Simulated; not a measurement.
# Magnetic couplings in K₂MnF₄

K₂MnF₄, tetragonal, space group I4/mmm (No. 139); a = 4.155 Å and c = 13.205 Å. The couplings belong to the antiferromagnetic state, computed with PBEsol+U (a plane-wave cutoff of 420 eV and 10 × 10 × 5 k-points for the magnetic cell of 14 atoms), with U = 4 eV on Mn d; the moments are 4.16 μB on Mn, counted near the atoms alone. They come from small turns of the moments, whose directions were held while everything else could respond. Energies follow E = −Σ J(ij) e(i)·e(j) over all i ≠ j (each pair enters twice) with unit vectors e; J > 0 favours parallel moments.

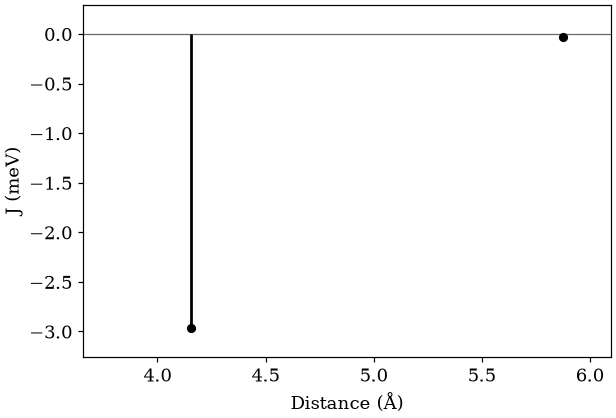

The strongest coupling, −2.96 meV, joins Mn–Mn pairs 4.15 Å apart (4 neighbours) and favours antiparallel moments. No pair farther apart than 4.15 Å has more than a tenth of the largest coupling. As a check, the couplings were set against total energies of other collinear orders: the costlier of the two lies 22.3 meV a magnetic atom above this state in self-consistent runs, and 23.7 meV by the couplings. In experiment too, the crystal is an antiferromagnet. The cell is a computed one from the Materials Project, not a measured one.

What the underlying runs cost (PBEsol+U, spin-polarised, K2MnF4, cutoff 420 eV), all on 8 threads of Arm Neoverse V2, shared host:

| run | atoms | k-mesh | wall time |
| --- | --- | --- | --- |
| SCF | 7 | 10×10×10 | 14 s |
| SCF | 14 | 10×5×10 | 31 s |
| SCF, exchange couplings and bands, from a saved state | 14 | 10×10×5 | 32 min |

Each time is that of one step. Some steps read the files of earlier runs, which need not all be listed here.
